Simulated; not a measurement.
# Where the states of 1T-ZrS₂ monolayer compressed by 1 % lie

1T-ZrS₂ monolayer compressed by 1 %, a = 3.594 Å in the plane. Calculated with the PBEsol functional (a plane-wave cutoff of 420 eV and 12 × 12 × 1 k-points). The curves are smoothed (Gaussian, σ = 0.13 eV). Zero is the top of the valence band.

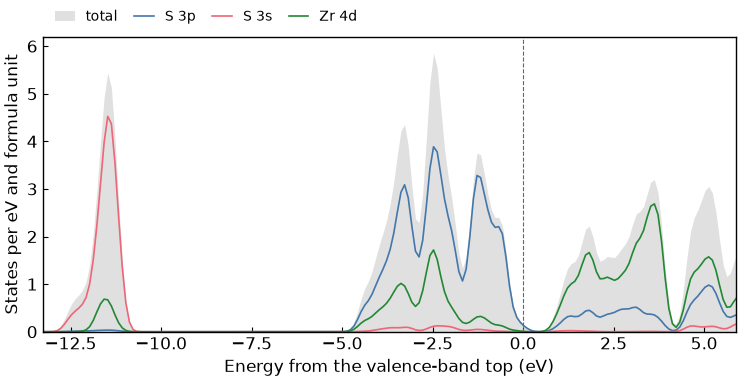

The uppermost 1 eV of the filled states is nearly all S 3p (91 %). Above the gap of 0.9 eV, the first 1.5 eV of empty states are mainly Zr 4d (73 %) with S 3p (21 %). The tallest filled peak in the plot stands near −2.5 eV and is mainly S 3p (67 %) with Zr 4d (29 %).

PBEsol as a rule gives too small a gap.

The run (SCF, states at listed k-points and DOS, PBEsol, ZrS2, 3 atoms, k-mesh 12×12×1, cutoff 420 eV) took 2.6 s on 4 threads of Intel Xeon Platinum 8375C at 2.90GHz (Ice Lake), shared host.
